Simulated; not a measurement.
# EuPdAuSi2: how the settings move a calculation

Question: which choices in the input matter for EuPdAuSi2?

Computed with an electronic-structure code (reference: DFT PBEsol, scalar-relativistic, plane waves, PAW, unless a step's input says otherwise).

1 further run of the same task is left out (set aside as unsound or not needed). Runs told in other sessions of the task aren't counted.

## (1) Starting point

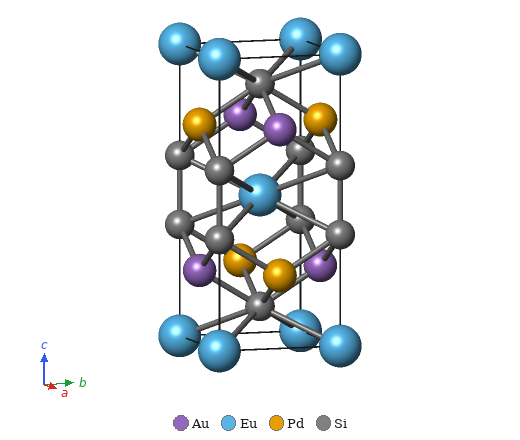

Start, viewed slightly off an axis; gold purple, europium blue, palladium amber, silicon grey. Atoms on the faces are drawn again on the opposite ones. The cell drawn here is the conventional one.

Structure file:

```cif
data_structure
_symmetry_space_group_name_H-M 'I-4m2'
_symmetry_Int_Tables_number 119
_cell_length_a 4.3661
_cell_length_b 4.3661
_cell_length_c 10.1021
_cell_angle_alpha 90.000
_cell_angle_beta 90.000
_cell_angle_gamma 90.000
_cell_volume 192.57
loop_
_atom_site_label
_atom_site_type_symbol
_atom_site_symmetry_multiplicity
_atom_site_Wyckoff_symbol
_atom_site_fract_x
_atom_site_fract_y
_atom_site_fract_z
_atom_site_occupancy
Au1 Au 2 d 0.50000 0.00000 0.25000 1
Eu1 Eu 2 a 0.00000 0.00000 0.00000 1
Pd1 Pd 2 c 0.00000 0.50000 0.25000 1
Si1 Si 4 e 0.50000 0.50000 0.11816 1
```

## (2) Reference

Contents of input.yaml:

```yaml
crystal:
  lattice:
    - [-2.18305181, 2.18305181, 5.05102764]
    - [2.18305181, -2.18305181, 5.05102764]
    - [2.18305181, 2.18305181, -5.05102764]
  atoms:
    - { symbol: Au, position: [0.25, 0.75, 0.5] }
    - { symbol: Eu, position: [0.0, 0.0, 0.0], spin: 7.34 }
    - { symbol: Pd, position: [0.75, 0.25, 0.5] }
    - { symbol: Si, position: [0.618159, 0.618159, 0.0] }
    - { symbol: Si, position: [0.381841, 0.381841, 0.0] }
basis:
  ecutwfc: 420
kpoints:
  mp_grid: { grid: [10, 10, 10] }
hamiltonian:
  xc: pbesol
scf:
  occupations: { method: gaussian, width: 0.05 }
  lower_state_search: "off"
output:
  forces: true
  stress: true
  eigenvalues: true
  populations: true
  hubbard: { sites: [{ species: Eu, l: f }] }
  write_density: true
  write_potential: true
  elf: true
  volumetric_format: npy
magnetization:
  spin_polarized: true
relax:
  adjacent_minimum: "off"
  f_tol: 0.005
  max_steps: 80
  cell: { stress_tol: 0.05 }
```

Run with:

```console
dft run input.yaml --threads 8 --pin off --max-ram 14336MiB --backend cpu --events-out ev --progress --plain --runs-dir out
```

Excerpt of the output:

```text
[...]
Basis set: ecut = 420 eV, 1921 PW (Γ), exchange–correlation on 80×80×80 points (8 copies of the dense FFT grid, shifted against one another)
[...]
Magnetic group: BNS 119.315 (UNI 975), of the structure as read, at distance tolerance 4.6e-5 Å
k-points: 102 of 1000 (time reversal used)
[...]
SCF iter   1: F=—  HF=-29834.795468 eV  |F-HF|=—  |Δ(HF+E_count)|=         —  Δρ=2.66e-1 (↑2.44e-1 ↓2.66e-1)  dr2=3.37e2  dr2_m=3.87e0  M=3.737 μB ∫|m|=3.863 μB  β_m=0.30  ethr=3.10e-3  ⟨swp⟩=6.5  Hψ=33639  notcnv=0  defer=13
preconditioner: auto → Kerker (q_TF=auto, 2.535 Å⁻¹)  [metal: Δε(μ)=0.000 eV  Ē_g=7.814 eV  σ=0.050 eV  W_gap=0.00  n_scr=32 (ndim 8)  ℏωp=25.1 eV  f_vac=0.000  D(μ)=38.50/eV (n_scr^D=1004)]
[...]
SCF iter   2: F=—  HF=-29880.469372 eV  |F-HF|=—  |Δ(HF+E_count)|=    4.57e1  Δρ=5.03e-1 (↑5.03e-1 ↓2.14e-1)  dr2=5.04e2  dr2_m=2.13e1  M=0.736 μB ∫|m|=0.784 μB  β_m=0.30  ethr=3.10e-3  ⟨swp⟩=7.3  Hψ=28199  notcnv=0  defer=611
[...]
relax step   1: F+E_penalty+E_count = -29824.87023881 eV  Δ(F+E_penalty+E_count) = +0.000e0 eV  max|allowed force component| = 2.564e-1 eV/Å  Δτ_max = 0.0000 Å  P = -7.262 GPa  Ω = 96.287 Å³  (26 SCF iters, accepted)
[...]
Basis set: ecut = 420 eV, 1677 PW (Γ), exchange–correlation on 80×80×80 points (8 copies of the dense FFT grid, shifted against one another)
[...]
relax step   2: F+E_penalty+E_count = -29825.02419894 eV  Δ(F+E_penalty+E_count) = -1.540e-1 eV  max|allowed force component| = 3.054e-1 eV/Å  Δτ_max = 0.0019 Å  P = +2.669 GPa  Ω = 87.711 Å³  energy of the carried Pulay correction = +2.814e-3 eV  (13 SCF iter
[...]
Basis set: ecut = 420 eV, 1737 PW (Γ), exchange–correlation on 80×80×80 points (8 copies of the dense FFT grid, shifted against one another)
[...]
relax step   3: F+E_penalty+E_count = -29825.04004429 eV  Δ(F+E_penalty+E_count) = -1.585e-2 eV  max|allowed force component| = 5.494e-2 eV/Å  Δτ_max = 0.0062 Å  P = -0.395 GPa  Ω = 89.778 Å³  energy of the carried Pulay correction = +2.112e-3 eV  (11 SCF iter
[...]
Basis set: ecut = 420 eV, 1725 PW (Γ), exchange–correlation on 80×80×80 points (8 copies of the dense FFT grid, shifted against one another)
[...]
relax step   4: F+E_penalty+E_count = -29825.04083191 eV  Δ(F+E_penalty+E_count) = -7.876e-4 eV  max|allowed force component| = 3.912e-2 eV/Å  Δτ_max = 0.0030 Å  P = -0.058 GPa  Ω = 89.483 Å³  energy of the carried Pulay correction = +2.211e-3 eV  (9 SCF iters
[...]
relax step   5: F+E_penalty+E_count = -29825.04097076 eV  Δ(F+E_penalty+E_count) = -1.388e-4 eV  max|allowed force component| = 3.985e-3 eV/Å  Δτ_max = 0.0029 Å  P = +0.004 GPa  Ω = 89.403 Å³  energy of the carried Pulay correction = +2.238e-3 eV  (7 SCF iters
[...]
relax step   6: F+E_penalty+E_count = -29825.03879569 eV  Δ(F+E_penalty+E_count) = +2.175e-3 eV  max|allowed force component| = 3.662e-3 eV/Å  Δτ_max = 0.0000 Å  P = +0.003 GPa  Ω = 89.403 Å³  stress off target by 2.89e-2 GPa  SCF on the basis re-selected at t
[...]
SCF converged after 10 iterations
Magnetization: 6.7535 μB (34.3767 up, 27.6233 down)
[...]
Free energy (F): -29825.038796 eV
[...]
E sigma→0 (E₀):  -29825.036521 eV
[...]
Fermi energy:    14.920449 eV
[...]
  P = ⅓ Tr σ = 0.0031 GPa (0.031 kbar)
[...]
--- Relaxed structure (5 steps of the walk, 5 accepted, 1 SCFs on fresh bases) ---
[...]
```

It took 1.8 min on 8 threads of Arm Neoverse V2, shared host; peak memory 1 GiB.

## (3) Changing settings: mp_grid.grid [15, 15, 15]

Contents of input.yaml:

```yaml
crystal:
  lattice:
    - [-2.1134500625, 2.1134500625, 5.0039065279]
    - [2.1134500625, -2.1134500625, 5.0039065279]
    - [2.1134500625, 2.1134500625, -5.0039065279]
  atoms:
    - { symbol: Au, position: [0.25, 0.75, 0.5] }
    - { symbol: Eu, position: [0.0, 0.0, 0.0], spin: 7.34 }
    - { symbol: Pd, position: [0.75, 0.25, 0.5] }
    - { symbol: Si, position: [0.6167736116, 0.6167736116, 0.0] }
    - { symbol: Si, position: [0.3832263884, 0.3832263884, 0.0] }
basis:
  ecutwfc: 420
kpoints:
  mp_grid: { grid: [15, 15, 15] }
hamiltonian:
  xc: pbesol
scf:
  occupations: { method: gaussian, width: 0.05 }
  lower_state_search: "off"
output:
  forces: true
  eigenvalues: true
  stress: true
magnetization:
  spin_polarized: true
```

Run with:

```console
dft run input.yaml --threads 8 --pin off --max-ram 14336MiB --backend cpu --events-out ev --progress --plain --runs-dir out
```

The log of the run:

```text
Warning: RAYON_NUM_THREADS=8 ignored (pool sized by the plan → 8); use --threads N
Engine: dft, aarch64-unknown-linux-gnu
Pseudopotentials: kind: paw
Pseudopotential: Au, paw, valence charge 19, recommended cutoff 420 eV (normal), Au.paw
Pseudopotential: Eu, paw, valence charge 17, recommended cutoff 420 eV (normal), Eu.paw
Pseudopotential: Pd, paw, valence charge 18, recommended cutoff 420 eV (normal), Pd.paw
Pseudopotential: Si, paw, valence charge 4, recommended cutoff 420 eV (normal), Si.paw
Functional definition: PBEsol
  exchange = pbesol_x
  correlation = pbesol_c
Crystal: 5 atoms, lattice volume = 89.403 Å³
Basis set: ecut = 420 eV, 1725 PW (Γ), exchange–correlation on 80×80×80 points (8 copies of the dense FFT grid, shifted against one another)
Bands: 42, of which v1, the nominal top of the filled ones, is band 31 counted from 1 (30 counted from 0)
Symmetry: 8 space group operations
Space group: I-4m2 (ITA 119), of the structure as read, at distance tolerance 4.5e-5 Å
Magnetic group: BNS 119.315 (UNI 975), of the structure as read, at distance tolerance 4.5e-5 Å
k-points: 288 of 3375 (time reversal used)
Non-local potential: Au, projectors of the file, l = 0: 3, l = 1: 2, l = 2: 2, l = 3: 1
Non-local potential: Eu, projectors of the file, l = 0: 3, l = 1: 2, l = 2: 2, l = 3: 3
Non-local potential: Pd, projectors of the file, l = 0: 2, l = 1: 2, l = 2: 2, l = 3: 1
Non-local potential: Si, projectors of the file, l = 0: 2, l = 1: 2, l = 2: 2
PAW form: soft (Blöchl's): semilocal exchange-correlation on the pseudo side does not see the compensation charge
PAW frozen core: Au, regenerated for the run's functional, and the local potential with it (the file was generated under x = pbe(κ = 0.804, μ = 0.2195149727645171), c = pbe(β = 0.06672455060314922))
PAW frozen core: Eu, regenerated for the run's functional, and the local potential with it (the file was generated under x = pbe(κ = 0.804, μ = 0.2195149727645171), c = pbe(β = 0.06672455060314922))
PAW frozen core: Pd, regenerated for the run's functional, and the local potential with it (the file was generated under x = pbe(κ = 0.804, μ = 0.2195149727645171), c = pbe(β = 0.06672455060314922))
PAW frozen core: Si, regenerated for the run's functional, and the local potential with it (the file was generated under x = pbe(κ = 0.804, μ = 0.2195149727645171), c = pbe(β = 0.06672455060314922))
PAW one-centre angular grid: Au, 590 points (default); XC on 64 Gauss nodes
PAW one-centre angular grid: Eu, 590 points (default); XC on 64 Gauss nodes
PAW one-centre angular grid: Pd, 590 points (default); XC on 64 Gauss nodes
PAW one-centre angular grid: Si, 110 points (default); XC on 64 Gauss nodes
Initial density: superposition of atomic densities (chi_scale 0.1, normalization cell, long waves kept (reshape's long-wave potential 0.02 eV rms))
Starting moments: Σ|m| = 7.34 μB on 1 of 5 sites
Initial wavefunctions: pseudopotential atomic-orbital guess
Functional: x = pbesol(κ = 0.804, μ = 0.12345679012345678), c = pbesol(β = 0.046)
SCF iter   1: F=—  HF=-29835.377540 eV  |F-HF|=—  |Δ(HF+E_count)|=         —  Δρ=2.50e-1 (↑2.50e-1 ↓2.33e-1)  dr2=2.86e2  dr2_m=3.90e0  M=4.202 μB ∫|m|=4.315 μB  β_m=0.30  ethr=3.10e-3  ⟨swp⟩=6.6  Hψ=96497  notcnv=0  defer=40
preconditioner: auto → Kerker (q_TF=auto, 2.567 Å⁻¹)  [metal: Δε(μ)=0.000 eV  Ē_g=8.103 eV  σ=0.050 eV  W_gap=0.00  n_scr=32 (ndim 8)  ℏωp=26.0 eV  f_vac=0.000  D(μ)=34.43/eV (n_scr^D=896)]
spin=Collinear: Kerker preconditioning applied to the charge; magnetization (m = ρ↑ − ρ↓) channel mixes plain (no charge-response kernel on spin).
SCF iter   2: F=—  HF=-29868.364274 eV  |F-HF|=—  |Δ(HF+E_count)|=    3.30e1  Δρ=5.20e-1 (↑5.20e-1 ↓2.07e-1)  dr2=4.68e2  dr2_m=2.30e1  M=0.825 μB ∫|m|=0.866 μB  β_m=0.30  ethr=3.10e-3  ⟨swp⟩=8.0  Hψ=81060  notcnv=0  defer=1881
SCF iter   3: F=—  HF=-29823.336496 eV  |F-HF|=—  |Δ(HF+E_count)|=    4.50e1  Δρ=2.02e-1 (↑1.85e-1 ↓2.02e-1)  dr2=2.96e0  dr2_m=3.03e1  M=6.625 μB ∫|m|=6.732 μB  β_m=1.00  ethr=3.10e-3  ⟨swp⟩=4.7  Hψ=55684  notcnv=0  defer=2664
SCF iter   4: F=—  HF=-29815.490442 eV  |F-HF|=—  |Δ(HF+E_count)|=    7.85e0  Δρ=6.27e-2 (↑6.27e-2 ↓2.49e-2)  dr2=3.55e0  dr2_m=1.38e0  M=7.088 μB ∫|m|=7.204 μB  β_m=1.00  ethr=3.10e-3  ⟨swp⟩=3.6  Hψ=50655  notcnv=0  defer=1972
SCF iter   5: F=—  HF=-29818.919800 eV  |F-HF|=—  |Δ(HF+E_count)|=    3.43e0  Δρ=2.95e-2 (↑2.95e-2 ↓8.05e-3)  dr2=1.46e0  dr2_m=1.45e-1  M=7.010 μB ∫|m|=7.116 μB  β_m=0.30  ethr=3.10e-3  ⟨swp⟩=3.1  Hψ=39816  notcnv=0  defer=1814
Mixer restart at iter 5: flushing history
spin-set hold released at iteration 5 (site moments contracting): the magnetisation degrees of freedom join the quasi-Newton model from the next iteration; the mixer history was flushed
SCF iter   6: F=—  HF=-29822.164264 eV  |F-HF|=—  |Δ(HF+E_count)|=    3.24e0  Δρ=3.04e-2 (↑3.04e-2 ↓9.24e-3)  dr2=5.47e-1  dr2_m=2.68e-1  M=6.541 μB ∫|m|=6.671 μB  β_m=0.39  ethr=2.35e-3  ⟨swp⟩=3.7  Hψ=50075  notcnv=0  defer=1405
SCF iter   7: F=—  HF=-29824.778577 eV  |F-HF|=—  |Δ(HF+E_count)|=    2.61e0  Δρ=4.81e-2 (↑4.81e-2 ↓9.22e-3)  dr2=2.93e0  dr2_m=3.63e-1  M=7.095 μB ∫|m|=7.164 μB  β_m=0.39  ethr=8.82e-4  ⟨swp⟩=3.7  Hψ=47519  notcnv=0  defer=1417
SCF iter   8: F=—  HF=-29825.122985 eV  |F-HF|=—  |Δ(HF+E_count)|=   3.44e-1  Δρ=2.70e-2 (↑2.70e-2 ↓5.03e-3)  dr2=9.63e-1  dr2_m=1.13e-1  M=6.990 μB ∫|m|=7.066 μB  β_m=0.42  ethr=8.82e-4  ⟨swp⟩=3.7  Hψ=52223  notcnv=0  defer=1390
SCF iter   9: F=—  HF=-29825.036278 eV  |F-HF|=—  |Δ(HF+E_count)|=   8.67e-2  Δρ=3.88e-3 (↑3.88e-3 ↓3.04e-3)  dr2=1.16e-2  dr2_m=8.92e-3  M=6.742 μB ∫|m|=6.841 μB  β_m=0.71  ethr=8.82e-4  ⟨swp⟩=3.2  Hψ=37962  notcnv=0  defer=1350
SCF iter  10: F=—  HF=-29825.038493 eV  |F-HF|=—  |Δ(HF+E_count)|=   2.22e-3  Δρ=6.52e-3 (↑6.52e-3 ↓1.03e-3)  dr2=3.40e-2  dr2_m=9.80e-3  M=6.690 μB ∫|m|=6.795 μB  β_m=0.71  ethr=1.87e-5  ⟨swp⟩=2.7  Hψ=42764  notcnv=0  defer=1360
SCF iter  11: F=—  HF=-29825.038494 eV  |F-HF|=—  |Δ(HF+E_count)|=   1.03e-6  Δρ=5.84e-3 (↑5.84e-3 ↓4.57e-4)  dr2=2.96e-2  dr2_m=7.24e-3  M=6.689 μB ∫|m|=6.794 μB  β_m=0.68  ethr=1.87e-5  ⟨swp⟩=1.4  Hψ=23624  notcnv=0  defer=1359
SCF iter  12: F=—  HF=-29825.037148 eV  |F-HF|=—  |Δ(HF+E_count)|=   1.35e-3  Δρ=1.79e-3 (↑1.79e-3 ↓2.06e-4)  dr2=3.04e-3  dr2_m=6.89e-4  M=6.724 μB ∫|m|=6.825 μB  β_m=0.69  ethr=1.87e-5  ⟨swp⟩=1.9  Hψ=26001  notcnv=0  defer=1359
SCF iter  13: F=—  HF=-29825.036958 eV  |F-HF|=—  |Δ(HF+E_count)|=   1.89e-4  Δρ=3.45e-4 (↑3.45e-4 ↓7.82e-5)  dr2=1.29e-4  dr2_m=2.21e-5  M=6.743 μB ∫|m|=6.842 μB  β_m=0.84  ethr=4.91e-6  ⟨swp⟩=1.4  Hψ=23434  notcnv=0  defer=1356
SCF iter  14: F=—  HF=-29825.036958 eV  |F-HF|=—  |Δ(HF+E_count)|=   4.38e-7  Δρ=2.65e-4 (↑2.65e-4 ↓3.40e-5)  dr2=6.97e-5  dr2_m=1.42e-5  M=6.743 μB ∫|m|=6.842 μB  β_m=0.92  ethr=2.08e-7  ⟨swp⟩=1.0  Hψ=22975  notcnv=0  defer=1356
SCF iter  15: F=—  HF=-29825.036948 eV  |F-HF|=—  |Δ(HF+E_count)|=   1.01e-5  Δρ=1.40e-4 (↑1.40e-4 ↓1.58e-5)  dr2=1.95e-5  dr2_m=3.85e-6  M=6.740 μB ∫|m|=6.839 μB  β_m=0.95  ethr=1.12e-7  ⟨swp⟩=1.0  Hψ=23678  notcnv=0  defer=1359
SCF iter  16: F=—  HF=-29825.036947 eV  |F-HF|=—  |Δ(HF+E_count)|=   5.74e-7  Δρ=8.74e-5 (↑8.74e-5 ↓9.05e-6)  dr2=7.66e-6  dr2_m=1.53e-6  M=6.740 μB ∫|m|=6.839 μB  β_m=0.90  ethr=3.14e-8  ⟨swp⟩=1.0  Hψ=22853  notcnv=0  defer=1359
SCF iter  17: F=—  HF=-29825.036947 eV  |F-HF|=—  |Δ(HF+E_count)|=   3.48e-7  Δρ=3.66e-5 (↑3.66e-5 ↓3.76e-6)  dr2=1.33e-6  dr2_m=2.72e-7  M=6.740 μB ∫|m|=6.840 μB  β_m=0.58  ethr=1.24e-8  ⟨swp⟩=1.0  Hψ=22879  notcnv=0  defer=1359
SCF iter  18: F=-29825.036947 eV  HF=-29825.036947 eV  |F-HF|=3.53e-9  |Δ(HF+E_count)|=   7.46e-8  Δρ=2.15e-6 (↑2.15e-6 ↓8.38e-7)  dr2=5.09e-9  dr2_m=9.23e-10  M=6.741 μB ∫|m|=6.840 μB  ethr=1.61e-10  ⟨swp⟩=12.0  Hψ=122376  notcnv=0
SCF 1 converged in 18 iterations: F = -29825.036947 eV  dr2 = 5.09e-9
SCF converged after 18 iterations
Magnetization: 6.7408 μB (34.3704 up, 27.6296 down)
Absolute magnetization: 6.8417 μB (∫|ρ↑−ρ↓|, with the PAW one-centre terms)
Spin contamination: 0.1036 ħ² per cell (⟨S²⟩ above its minimum at these occupations)
Per-site moments (μB) at R_I (Å): [(-0.0044820713247015875, 1.0307856537354119), (6.6124042745516745, 1.3238025162193243), (-0.005467800724768626, 1.0307856537354119), (-0.011126788922839956, 0.9641349916633035), (-0.011126788922839904, 0.9641349916633035)]
Free energy (F): -29825.036947 eV
Harris-Foulkes:  -29825.036947 eV  (|F-HF|=3.53e-9)
Internal energy: -29825.032402 eV  (E = F + TS)
E sigma→0 (E₀):  -29825.034675 eV
Entropy (-TS):   -0.004545 eV (-0.909 meV/atom)
Fermi energy:    14.917875 eV
--- Per-component energies (eV) ---
  E_band       = -442.270181
  E_kinetic    = 1562.130135
  E_local      = -6820.455600  (includes V_loc(G=0)·N_el)
  E_nonlocal   = 805.363769
  E_hartree    = 2856.361158
  E_xc         = -687.556113
  E_vxc        = -792.316619  (∫ρ·V_xc dr)
  E_paw        = -20526.739575  (= ΣΔE_a)
  E_vpaw       = -909.713889  (= ΣTr[D̂ρ^β])
  E_aug_tail   = 0.001509  (compensation charges beyond the density's cutoff)
  E_ewald      = -7015.399643
  E_core_change = 1.261956  (= ΣΔE_core)
  E_smearing   = -0.004545  (= −TS)
  E_closure    = -0.000000  (closes the sum)
  Σ components = -29825.036947   (vs F -29825.036947, Δ=0.00e0)
--- Forces (eV/Å), atoms counted from 1 ---
  atom   1  Au    -0.00000000    -0.00000000    -0.00000000
  atom   2  Eu    -0.00000000     0.00000000     0.00000000
  atom   3  Pd     0.00000000     0.00000000     0.00000000
  atom   4  Si    -0.00000000    -0.00000000     0.01716003
  atom   5  Si     0.00000000     0.00000000    -0.01716003
  max |Σ_I F_I| component: 8.50e-17 eV/Å
--- Stress (GPa, compression-positive) ---
        0.048660      -0.000000      -0.000000
       -0.000000       0.048660       0.000000
       -0.000000       0.000000      -0.018173
  P = ⅓ Tr σ = 0.0264 GPa (0.264 kbar)
--- Band table (eV; the first three rows and the last of 576) ---
  k-point 0 ↑: bands = ["-91.7003", "-69.8157", "-43.0778", "-43.0778", "-43.0719", "-35.5940", "-35.5737", "-35.5737", "-26.0123", "-4.7947", "-4.7042", "-4.7042", "3.9477", "6.7527", "8.1269", "8.9668", "8.9668", "8.9990", "10.7215", "11.2163", "11.3429", "11.3429", "12.2633", "12.4152", "13.0249", "13.5356", "13.5356", "14.4739", "14.4739", "14.6199", "14.6789", "14.6829", "14.6993", "14.7098", "14.7098", "16.5568", "16.5568", "17.9828", "18.1357", "18.7289", "19.1534", "20.4810"]
  k-point 1 ↑: bands = ["-91.7003", "-69.8157", "-43.0778", "-43.0778", "-43.0719", "-35.5939", "-35.5738", "-35.5737", "-26.0120", "-4.7936", "-4.7118", "-4.7091", "4.0260", "6.7801", "8.1887", "8.8902", "8.9899", "9.0617", "10.6952", "10.9476", "11.3209", "11.5192", "12.2995", "12.3874", "12.5849", "13.5529", "13.7132", "14.3912", "14.4710", "14.6283", "14.6432", "14.6966", "14.7011", "14.7076", "14.7311", "16.0715", "16.7955", "18.2510", "18.4386", "19.0149", "19.4079", "19.8715"]
  k-point 2 ↑: bands = ["-91.7003", "-69.8157", "-43.0779", "-43.0778", "-43.0719", "-35.5939", "-35.5741", "-35.5738", "-26.0110", "-4.7907", "-4.7322", "-4.7229", "4.2475", "6.8566", "8.3310", "8.7853", "9.0475", "9.1551", "10.6103", "10.6796", "11.2282", "11.5153", "11.8955", "12.3113", "12.4186", "13.5913", "13.8357", "14.1908", "14.4658", "14.6286", "14.6480", "14.7027", "14.7152", "14.7223", "14.7302", "15.4185", "17.3964", "18.4938", "19.1021", "19.2048", "19.2247", "20.5968"]
  k-point 287 ↓: bands = ["-91.7020", "-69.8203", "-43.0801", "-43.0801", "-43.0738", "-35.5959", "-35.5799", "-35.5799", "-23.0619", "-2.7048", "-2.5246", "-2.5131", "5.2003", "5.4237", "8.4082", "8.9174", "8.9246", "9.0389", "9.5278", "11.1634", "11.1689", "11.3879", "11.9140", "12.8668", "13.4455", "13.8649", "15.1038", "15.8506", "17.8653", "18.2557", "18.2897", "18.3427", "18.7975", "18.8378", "18.8705", "19.0275", "19.2069", "19.4029", "19.4392", "19.5040", "19.5790", "20.1035"]
```

It took 59 s on 8 threads of Arm Neoverse V2, shared host; peak memory 1.6 GiB.

Changing the k-point mesh hardly moves the energy: +0.4 meV/atom.

## (4) All runs together

| run | ending | energy change | pressure (GPa) | gap (eV) | abs. moment (μB) | force (eV/Å) | cycles | time |
| --- | --- | --- | --- | --- | --- | --- | --- | --- |
| reference | converged | 0 | 0.0 | 0.00 | 6.84 | 0.00 | - | 1.8 min |
| 1: mp_grid.grid [15, 15, 15] | converged | +0.4 meV/atom | 0.0 | 0.00 | 6.84 | 0.02 | 18 | 59 s |

Times don't compare one to one where runs were asked for different outputs or read a saved state (see the inputs); cycles may leave out searches for a lower state.

What this shows: Changing the k-point mesh leaves the energy as it was (+0.4 meV/atom).
